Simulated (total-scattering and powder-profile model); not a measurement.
# Peak widths in the powder pattern of SiO₂: size and strain

SiO₂ (space group P6/mcc, No. 192), with a = 13.933 Å and c = 8.619 Å (computed by DFT). The lines were simulated for Cu Kα₁ radiation with everything equal but the crystallites: large ones, ones of 100 nm and 12 nm, and ones with a microstrain of 0.2 %. The left panel shows the shape that the simulation gives one line, without its neighbours; the right one shows the widths of all lines.

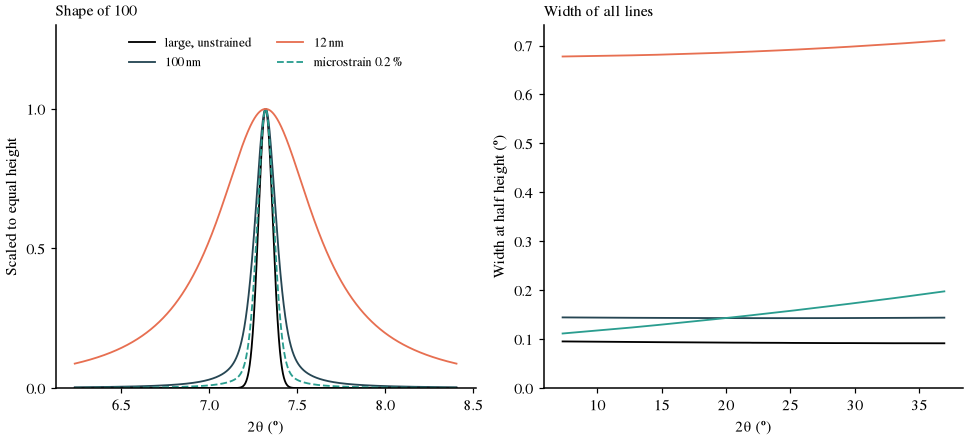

(100) at 7.3° is 0.095° wide for large, unstrained crystallites, which is the instrument's share, and 0.678° for crystallites of 12 nm. Scherrer's formula D = 0.9λ/(β cos θ), with the difference of 0.582° as β, gives 13.7 nm against the 12 nm put in; the two widths don't simply add, since the instrument's part is Gaussian and that of the size Lorentzian. Microstrain, a spread of the lattice constants, broadens lines by 4ε tan θ and so acts most at high angles (0.112° to 0.198° wide over this range at 0.2 %), while the size broadens them by 1/cos θ, nearly evenly at low angles. That difference tells the two apart. This is not the usual form of SiO₂, which has the space group P3₁21.
